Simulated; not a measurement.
Run report: Al24BN23 (charge −1), single-point calculation (part 1 of 2)

- system: Al24BN23 (defect cell, 48 atoms in the cell, total charge −1)
- method: DFT PBE, scalar-relativistic, plane waves, PAW, spin-polarised

The structure derives from an entry of the Crystallography Open Database.

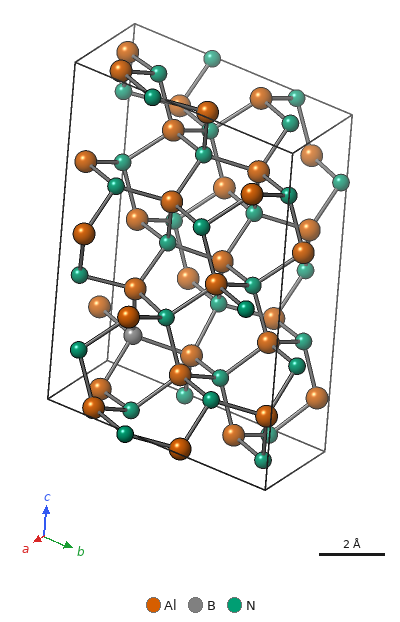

The structure as given in the input (ball-and-stick view of the cell of the calculation, seen slightly off an axis). An atom can appear more than once, as a periodic image.

**Input**
```yaml
crystal:
  lattice:
    - [-4.6695, 2.695937, 4.981]
    - [4.6695, -2.695937, 4.981]
    - [4.6695, 8.087811, -4.981]
  atoms:
    - { symbol: Al, position: [0.1583908991, -0.0142860045, 0.1733987021], spin: 0.2 }
    - { symbol: Al, position: [0.6599620015, 0.4950210811, 0.1668721218] }
    - { symbol: Al, position: [0.5007802458, 0.8351779088, 0.3367146927] }
    - { symbol: Al, position: [0.0012443866, 0.3300615249, 0.3328002745] }
    - { symbol: Al, position: [0.8329731691, 0.6656474633, 0.5021795598] }
    - { symbol: Al, position: [0.3342141905, 0.1656063955, 0.501686451] }
    - { symbol: Al, position: [0.1673210722, 0.4999755224, 0.6667109883] }
    - { symbol: Al, position: [0.6675173465, -0.000197742, 0.6670083679] }
    - { symbol: Al, position: [0.5001368962, 0.3355909969, 0.8317186504] }
    - { symbol: Al, position: [0.000910021, 0.8345267871, 0.834092761] }
    - { symbol: Al, position: [0.8367708591, 0.1662586005, 0.0004224018] }
    - { symbol: Al, position: [0.3323127899, 0.6720915662, -0.0018738584] }
    - { symbol: Al, position: [0.2428764059, 0.4336140688, 0.1595061142], spin: 0.2 }
    - { symbol: Al, position: [0.7433002476, 0.9147840815, 0.167043003] }
    - { symbol: Al, position: [0.5964365104, 0.2476107832, 0.3478614223], spin: 0.2 }
    - { symbol: Al, position: [0.0772282727, 0.7446802035, 0.3348988211] }
    - { symbol: Al, position: [0.9215779862, 0.0819552338, 0.5034735119] }
    - { symbol: Al, position: [0.416163709, 0.5797386326, 0.4981607949] }
    - { symbol: Al, position: [0.2499121732, 0.9135906497, 0.663298391] }
    - { symbol: Al, position: [0.7535373942, 0.4180323204, 0.6707506189] }
    - { symbol: Al, position: [0.5833409333, 0.7507611712, 0.8307891609] }
    - { symbol: Al, position: [0.0839095087, 0.2509315192, 0.8335133588] }
    - { symbol: Al, position: [0.9090031101, 0.583869001, -0.0008036296] }
    - { symbol: Al, position: [0.4178026897, 0.084177052, -0.0145092101], spin: 0.2 }
    - { symbol: B, position: [0.3600887871, 0.195034108, 0.1683471267], spin: 0.56 }
    - { symbol: "N", position: [0.853783973, 0.6897356907, 0.1673205094] }
    - { symbol: "N", position: [0.6977588817, 0.020682206, 0.3392769516] }
    - { symbol: "N", position: [0.1892243139, 0.521627746, 0.3315526048] }
    - { symbol: "N", position: [0.0225656656, 0.8542897376, 0.5010702924] }
    - { symbol: "N", position: [0.5275234909, 0.3588233111, 0.5073939456] }
    - { symbol: "N", position: [0.3571847546, 0.6895100604, 0.6648236081] }
    - { symbol: "N", position: [0.8583937553, 0.190973605, 0.66744671] }
    - { symbol: "N", position: [0.68865313, 0.527019255, 0.8328775306] }
    - { symbol: "N", position: [0.1868930373, 0.0214261264, 0.8261553312] }
    - { symbol: "N", position: [0.0169243695, 0.361095509, -0.0044536031] }
    - { symbol: "N", position: [0.5231554855, 0.859646189, -0.003527402] }
    - { symbol: "N", position: [0.4424454911, 0.6193683409, 0.1661915651] }
    - { symbol: "N", position: [0.9364918816, 0.1038988724, 0.1668133479] }
    - { symbol: "N", position: [0.7764975401, 0.4400552758, 0.3356906308], spin: 0.06 }
    - { symbol: "N", position: [0.2715736598, 0.9332828921, 0.3401253224] }
    - { symbol: "N", position: [0.1091580541, 0.273551773, 0.5008533791] }
    - { symbol: "N", position: [0.6075826596, 0.7721385907, 0.5011611321] }
    - { symbol: "N", position: [0.4420011805, 0.1070208782, 0.6677793201] }
    - { symbol: "N", position: [0.9424752636, 0.6071308815, 0.6685461393] }
    - { symbol: "N", position: [0.7757839763, 0.9415474429, 0.8333701589] }
    - { symbol: "N", position: [0.2749018352, 0.4423090865, 0.8339891676] }
    - { symbol: "N", position: [0.1038346653, 0.7724830732, -7.42014e-05] }
    - { symbol: "N", position: [0.6129312976, 0.2771990681, -0.0030869187] }
magnetization:
  spin_polarized: true
total_charge: -1
basis:
  ecutwfc: 420
  fft_grid_basis: typed
kpoints:
  mp_grid: { grid: [2, 2, 2] }
hamiltonian:
  xc: pbe
  pseudopotentials: { kind: paw }
scf:
  occupations: { method: gaussian, width: 0.05 }
output:
  forces: true
  stress: false
  eigenvalues: true
  bader: true
  write_density: true
  volumetric_format: npy
  populations: true
```

Hardware: 4 threads of AMD EPYC (Zen 5), 32 GiB of memory available, shared host.

Launch command:
```bash
dft run input.yaml --threads 4 --pin off --max-ram 10240MiB --backend cpu --events-out ev --progress --plain --runs-dir out
```

**What the program printed**
```
Engine: dft, x86_64-unknown-linux-gnu
Pseudopotentials: kind: paw
Pseudopotential: Al, paw, valence charge 3, recommended cutoff 420 eV (normal), Al.paw
Pseudopotential: B, paw, valence charge 3, recommended cutoff 420 eV (normal), B.paw
Pseudopotential: N, paw, valence charge 5, recommended cutoff 420 eV (normal), N.paw
Functional definition: PBE
  parameter kappa = 0.804
  parameter beta = 0.06672455060314922
  exchange = pbe_x(kappa = kappa, mu = beta*pi^2/3)
  correlation = pbe_c(beta = beta)
Crystal: 48 atoms, lattice volume = 501.634 Å³
Basis set: ecut = 420 eV, 9797 PW (Γ), exchange–correlation on 100×100×144 points (8 copies of the dense FFT grid, shifted against one another)
Bands: 145, of which v1, the nominal top of the filled ones, is band 96 counted from 1 (95 counted from 0)
Symmetry: 1 space group operations
Space group: P1 (ITA 1), of the structure as read, at distance tolerance 7.9e-5 Å
Magnetic group: BNS 1.1 (UNI 1), of the structure as read, at distance tolerance 7.9e-5 Å
k-points: 8
Non-local potential: Al, projectors of the file, l = 0: 2, l = 1: 2, l = 2: 1
Non-local potential: B, projectors of the file, l = 0: 2, l = 1: 2, l = 2: 1
Non-local potential: N, projectors of the file, l = 0: 2, l = 1: 2, l = 2: 1
PAW form: soft (Blöchl's): semilocal exchange-correlation on the pseudo side does not see the compensation charge
PAW one-centre angular grid: Al, 110 points (default); XC on 64 Gauss nodes
PAW one-centre angular grid: B, 110 points (default); XC on 64 Gauss nodes
PAW one-centre angular grid: N, 110 points (default); XC on 64 Gauss nodes
Initial density: superposition of atomic densities (chi_scale 0.1, normalization cell, long waves kept (reshape's long-wave potential 0.25 eV rms))
Starting moments: Σ|m| = 1.42 μB on 6 of 48 sites
Initial wavefunctions: pseudopotential atomic-orbital guess
Functional: x = pbe(κ = 0.804, μ = 0.2195149727645171), c = pbe(β = 0.06672455060314922)
SCF iter   1: F=—  HF=-21970.876152 eV  |F-HF|=—  |Δ(HF+E_count)|=         —  Δρ=6.62e-2 (↑6.62e-2 ↓6.52e-2)  dr2=1.12e2  dr2_m=4.77e-2  M=1.000 μB ∫|m|=1.025 μB  β_m=0.30  ethr=3.10e-3  ⟨swp⟩=6.0  Hψ=10021  notcnv=0  defer=241
preconditioner: auto → Kerker (q_TF=auto, 2.323 Å⁻¹)  [metal: Δε(μ)=0.036 eV  Ē_g=14.076 eV  σ=0.050 eV  W_gap=0.39  n_scr=102 (ndim 8)  ℏωp=22.9 eV  f_vac=0.000  D(μ)=9.59/eV (n_scr^D=52)]
spin=Collinear: Kerker preconditioning applied to the charge; magnetization (m = ρ↑ − ρ↓) channel mixes plain (no charge-response kernel on spin).
SCF iter   2: F=—  HF=-21949.277774 eV  |F-HF|=—  |Δ(HF+E_count)|=    2.16e1  Δρ=3.79e-2 (↑3.79e-2 ↓3.71e-2)  dr2=4.11e1  dr2_m=3.05e-2  M=1.000 μB ∫|m|=1.023 μB  β_m=0.30  ethr=3.10e-3  ⟨swp⟩=2.1  Hψ=4499  notcnv=0  defer=663
preconditioner: auto → Resta (q_TF=auto, 2.323 Å⁻¹)  ε∞=3.8  [insulator: Δε(μ)=0.058 eV  Ē_g=13.576 eV  σ=0.050 eV  W_gap=0.59  n_scr=102 (ndim 8)  ℏωp=22.9 eV  f_vac=0.000  D(μ)=6.10/eV (n_scr^D=32)  ε∞_Penn≈3.8]
spin=Collinear: Resta preconditioning applied to the charge; magnetization (m = ρ↑ − ρ↓) channel mixes plain (no charge-response kernel on spin).
SCF iter   3: F=—  HF=-21938.284289 eV  |F-HF|=—  |Δ(HF+E_count)|=    1.10e1  Δρ=1.71e-2 (↑1.71e-2 ↓1.71e-2)  dr2=4.74e0  dr2_m=8.07e-3  M=1.000 μB ∫|m|=1.029 μB  β_m=0.30  ethr=3.10e-3  ⟨swp⟩=4.4  Hψ=4349  notcnv=0  defer=659
SCF iter   4: F=—  HF=-21937.486583 eV  |F-HF|=—  |Δ(HF+E_count)|=   7.98e-1  Δρ=5.85e-3 (↑5.85e-3 ↓5.76e-3)  dr2=4.34e-1  dr2_m=5.69e-3  M=1.000 μB ∫|m|=1.035 μB  β_m=0.30  ethr=2.48e-3  ⟨swp⟩=2.2  Hψ=2851  notcnv=0  defer=661
SCF iter   5: F=—  HF=-21937.488508 eV  |F-HF|=—  |Δ(HF+E_count)|=   1.92e-3  Δρ=2.58e-3 (↑2.58e-3 ↓2.44e-3)  dr2=1.19e-1  dr2_m=3.07e-3  M=1.000 μB ∫|m|=1.036 μB  β_m=0.30  ethr=2.27e-4  ⟨swp⟩=2.1  Hψ=2825  notcnv=0  defer=658
SCF iter   6: F=—  HF=-21937.499556 eV  |F-HF|=—  |Δ(HF+E_count)|=   1.10e-2  Δρ=1.02e-3 (↑1.02e-3 ↓9.62e-4)  dr2=7.55e-3  dr2_m=1.76e-3  M=1.000 μB ∫|m|=1.036 μB  β_m=0.30  ethr=6.24e-5  ⟨swp⟩=2.0  Hψ=2912  notcnv=0  defer=658
SCF iter   7: F=—  HF=-21937.504437 eV  |F-HF|=—  |Δ(HF+E_count)|=   4.88e-3  Δρ=5.61e-4 (↑5.61e-4 ↓5.13e-4)  dr2=1.79e-3  dr2_m=1.06e-3  M=1.000 μB ∫|m|=1.038 μB  β_m=0.30  ethr=3.95e-6  ⟨swp⟩=2.0  Hψ=2823  notcnv=0  defer=658
SCF iter   8: F=—  HF=-21937.506336 eV  |F-HF|=—  |Δ(HF+E_count)|=   1.90e-3  Δρ=4.03e-4 (↑3.84e-4 ↓4.03e-4)  dr2=2.98e-4  dr2_m=6.42e-4  M=1.000 μB ∫|m|=1.041 μB  β_m=0.30  ethr=9.37e-7  ⟨swp⟩=2.0  Hψ=2892  notcnv=0  defer=658
Mixer restart at iter 8: flushing history
spin-set hold released at iteration 8 (site moments contracting): the magnetisation degrees of freedom join the quasi-Newton model from the next iteration; the mixer history was flushed
SCF iter   9: F=—  HF=-21937.507106 eV  |F-HF|=—  |Δ(HF+E_count)|=   7.70e-4  Δρ=3.20e-4 (↑2.91e-4 ↓3.20e-4)  dr2=1.67e-4  dr2_m=3.91e-4  M=1.000 μB ∫|m|=1.043 μB  β_m=0.65  ethr=1.56e-7  ⟨swp⟩=2.0  Hψ=3270  notcnv=0  defer=658
SCF iter  10: F=—  HF=-21937.508357 eV  |F-HF|=—  |Δ(HF+E_count)|=   1.25e-3  Δρ=1.78e-4 (↑4.90e-5 ↓1.78e-4)  dr2=1.63e-4  dr2_m=4.67e-5  M=1.000 μB ∫|m|=1.050 μB  β_m=0.82  ethr=8.76e-8  ⟨swp⟩=3.0  Hψ=4317  notcnv=0  defer=658
SCF iter  11: F=—  HF=-21937.508523 eV  |F-HF|=—  |Δ(HF+E_count)|=   1.66e-4  Δρ=1.56e-4 (↑5.49e-5 ↓1.56e-4)  dr2=1.71e-4  dr2_m=2.86e-5  M=1.000 μB ∫|m|=1.052 μB  β_m=0.75  ethr=8.52e-8  ⟨swp⟩=2.5  Hψ=3847  notcnv=0  defer=658
SCF iter  12: F=—  HF=-21937.508668 eV  |F-HF|=—  |Δ(HF+E_count)|=   1.46e-4  Δρ=1.32e-4 (↑2.72e-5 ↓1.32e-4)  dr2=1.01e-4  dr2_m=2.31e-5  M=1.000 μB ∫|m|=1.052 μB  β_m=0.90  ethr=8.52e-8  ⟨swp⟩=2.8  Hψ=3721  notcnv=0  defer=658
SCF iter  13: F=—  HF=-21937.508816 eV  |F-HF|=—  |Δ(HF+E_count)|=   1.48e-4  Δρ=1.20e-4 (↑2.40e-5 ↓1.20e-4)  dr2=7.30e-5  dr2_m=2.02e-5  M=1.000 μB ∫|m|=1.052 μB  β_m=0.97  ethr=5.31e-8  ⟨swp⟩=3.0  Hψ=3758  notcnv=0  defer=658
SCF iter  14: F=—  HF=-21937.509151 eV  |F-HF|=—  |Δ(HF+E_count)|=   3.35e-4  Δρ=1.52e-4 (↑4.04e-5 ↓1.52e-4)  dr2=1.56e-4  dr2_m=2.69e-5  M=1.000 μB ∫|m|=1.052 μB  β_m=0.49  ethr=3.82e-8  ⟨swp⟩=3.0  Hψ=4063  notcnv=0  defer=658
SCF iter  15: F=—  HF=-21937.509272 eV  |F-HF|=—  |Δ(HF+E_count)|=   1.21e-4  Δρ=1.10e-4 (↑2.34e-5 ↓1.10e-4)  dr2=5.76e-5  dr2_m=1.79e-5  M=1.000 μB ∫|m|=1.052 μB  β_m=0.45  ethr=3.82e-8  ⟨swp⟩=3.0  Hψ=3764  notcnv=0  defer=658
SCF iter  16: F=—  HF=-21937.509445 eV  |F-HF|=—  |Δ(HF+E_count)|=   1.72e-4  Δρ=7.66e-5 (↑2.25e-5 ↓7.66e-5)  dr2=2.93e-5  dr2_m=9.47e-6  M=1.000 μB ∫|m|=1.053 μB  β_m=0.45  ethr=3.02e-8  ⟨swp⟩=3.0  Hψ=4243  notcnv=0  defer=658
SCF iter  17: F=—  HF=-21937.509579 eV  |F-HF|=—  |Δ(HF+E_count)|=   1.35e-4  Δρ=2.84e-5 (↑2.21e-5 ↓2.84e-5)  dr2=8.15e-6  dr2_m=1.03e-6  M=1.000 μB ∫|m|=1.054 μB  β_m=0.77  ethr=1.54e-8  ⟨swp⟩=3.5  Hψ=4672  notcnv=0  defer=658
SCF iter  18: F=—  HF=-21937.509570 eV  |F-HF|=—  |Δ(HF+E_count)|=   9.73e-6  Δρ=3.23e-5 (↑7.89e-6 ↓3.23e-5)  dr2=5.72e-6  dr2_m=1.54e-6  M=1.000 μB ∫|m|=1.054 μB  β_m=0.83  ethr=4.27e-9  ⟨swp⟩=3.0  Hψ=3938  notcnv=0  defer=658
SCF iter  19: F=—  HF=-21937.509583 eV  |F-HF|=—  |Δ(HF+E_count)|=   1.37e-5  Δρ=7.37e-6 (↑5.89e-6 ↓7.37e-6)  dr2=8.02e-7  dr2_m=3.69e-8  M=1.000 μB ∫|m|=1.054 μB  β_m=0.72  ethr=3.00e-9  ⟨swp⟩=3.0  Hψ=4391  notcnv=0  defer=658
SCF iter  20: F=—  HF=-21937.509583 eV  |F-HF|=—  |Δ(HF+E_count)|=   4.90e-8  Δρ=9.07e-6 (↑2.59e-6 ↓9.07e-6)  dr2=6.93e-7  dr2_m=7.17e-8  M=1.000 μB ∫|m|=1.055 μB  β_m=0.85  ethr=4.20e-10  ⟨swp⟩=3.0  Hψ=3806  notcnv=0  defer=658
SCF iter  21: F=—  HF=-21937.509583 eV  |F-HF|=—  |Δ(HF+E_count)|=   2.40e-8  Δρ=2.49e-6 (↑1.29e-6 ↓2.49e-6)  dr2=4.92e-8  dr2_m=7.70e-9  M=1.000 μB ∫|m|=1.054 μB  β_m=0.70  ethr=5.24e-11  ⟨swp⟩=16.6  Hψ=17467  notcnv=0
SCF iter  22: F=—  HF=-21937.509583 eV  |F-HF|=—  |Δ(HF+E_count)|=   5.28e-8  Δρ=1.26e-6 (↑3.78e-7 ↓1.26e-6)  dr2=9.40e-9  dr2_m=2.04e-9  M=1.000 μB ∫|m|=1.054 μB  β_m=0.74  ethr=2.58e-11  ⟨swp⟩=4.0  Hψ=6078  notcnv=0
SCF iter  23: F=-21937.509583 eV  HF=-21937.509583 eV  |F-HF|=8.73e-11  |Δ(HF+E_count)|=   1.56e-8  Δρ=2.51e-7 (↑7.48e-8 ↓2.51e-7)  dr2=4.24e-10  dr2_m=7.39e-11  M=1.000 μB ∫|m|=1.054 μB  ethr=4.92e-12  ⟨swp⟩=4.1  Hψ=6155  notcnv=0
SCF 1 converged in 23 iterations: F = -21937.509583 eV  dr2 = 4.24e-10
  greatest PAW one-centre occupation: 0.792 electrons in one spin orbital (limit 2), on the N atom at site 34 (counted from 0), in its partial waves of l = 0
```

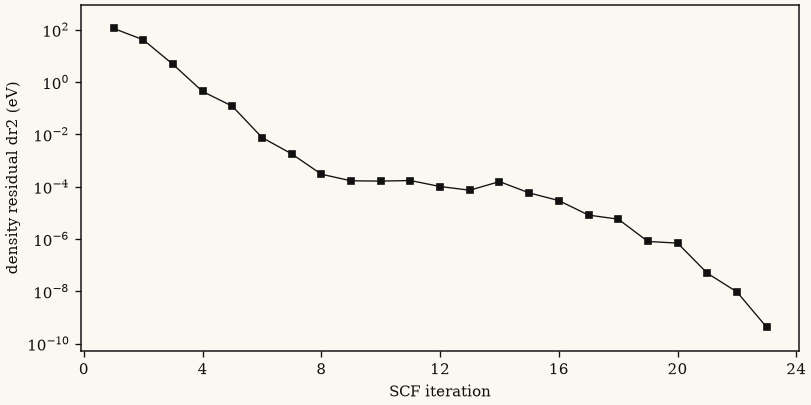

Convergence of the self-consistent field: density residual dr2 against the SCF iteration. The residual comes down, with one marked jump up, by a factor of about 2, at step 14.

```
SCF converged after 23 iterations
Magnetization: 1.0000 μB (96.0000 up, 95.0000 down)
Absolute magnetization: 1.0574 μB (∫|ρ↑−ρ↓|, with the PAW one-centre terms)
Spin contamination: 0.0040 ħ² per cell (⟨S²⟩ above its minimum at these occupations)
Per-site moments (μB) at R_I (Å): [(0.01945057736112688, 0.7717682902482103), (3.468463721528348e-5, 0.7816626549111511), (8.448194421858986e-5, 0.7742974843173406), (0.0003836607044893565, 0.7769484769803775), (0.0007412236952286216, 0.7768848818999202), (1.6697026658500104e-5, 0.7771826153287373), (-1.1159169850854092e-5, 0.778219505064291), (-1.3567278172124142e-5, 0.7778507402158408), (0.00034155569653377223, 0.7757391727342443), (-8.375439997904066e-5, 0.7771218618416025), (4.5307692023027585e-5, 0.7779004402963916), (0.00022396841729184044, 0.7759366698793754), (0.0049435249908829125, 0.769281809919936), (0.001430672148423331, 0.7787984860327273), (0.015098430186109409, 0.7693634064181863), (0.0005077857953158136, 0.7716914324575558), (0.0002196467540626859, 0.7697475822064348), (-1.6099644840586686e-5, 0.7791017700058382), (0.00022251502228476023, 0.7717633233188783), (0.00014911540910991235, 0.7722448121881551), (0.00024321294607372278, 0.7726634789130187), (-7.539032017394117e-6, 0.7775023516861317), (0.0012659761616889847, 0.7703137195464549), (0.004385545050609109, 0.7699499859119329), (0.27121474822525465, 0.8341701281571418), (-0.0003711049791389735, 0.7785261933355755), (0.007117136911722089, 0.7693634064181863), (0.015317597240698828, 0.7774720096708831), (0.0017732379127334693, 0.7716914324575558), (0.0037644795292438226, 0.7721538965518947), (-3.989468348282003e-5, 0.7760711358766029), (2.6836984660628687e-5, 0.777581241080138), (0.0019343503728456901, 0.7711426443660451), (0.0036156842959748506, 0.7699499859119329), (0.010859761158350528, 0.769281809919936), (0.00670924196829123, 0.7788229268342248), (0.008369173260773426, 0.7742974843173406), (0.03249364762446299, 0.7769484769803775), (0.040956938750743195, 0.7805341868315567), (0.0038341136272965403, 0.7717682902482103), (0.00026940383311500546, 0.778231003264247), (2.3230791556365883e-5, 0.7768848818999202), (0.0003245299117860413, 0.7771826153287373), (0.0002766378315731965, 0.778219505064291), (8.230980170722215e-5, 0.7771218618416025), (6.285871106502742e-5, 0.7789573919510661), (0.024802902282272145, 0.7786494957733319), (0.012404430458083754, 0.7753134354687045)]
Free energy (F): -21937.509583 eV
Harris-Foulkes:  -21937.509583 eV  (|F-HF|=8.73e-11)
Internal energy: -21937.507024 eV  (E = F + TS)
E sigma→0 (E₀):  -21937.508304 eV
Entropy (-TS):   -0.002559 eV (-0.053 meV/atom)
Fermi energy:    9.673317 eV
--- Per-component energies (eV) ---
  E_band       = 374.674679
  E_kinetic    = 3768.398867
  E_local      = -5267.276272  (includes V_loc(G=0)·N_el)
  E_nonlocal   = 1303.970439
  E_hartree    = 1841.232016
  E_xc         = -2427.930816
  E_vxc        = -2568.113260  (∫ρ·V_xc dr)
  E_paw        = -14238.008635  (= ΣΔE_a)
  E_vpaw       = -544.771659  (= ΣTr[D̂ρ^β])
  E_aug_tail   = 0.002234  (compensation charges beyond the density's cutoff)
  E_ewald      = -6917.894858
  E_smearing   = -0.002559  (= −TS)
  E_closure    = 0.000000  (closes the sum)
  E_deformation_potential = -17.216351  (in the stress; not in F)
  Σ components = -21937.509583   (vs F -21937.509583, Δ=0.00e0)
```

The run behind this (48 atoms in its input) took 2.2 min on 4 threads of AMD EPYC 9R45 (Zen 5). The machine was shared, so the time is rough. The program was a development build.
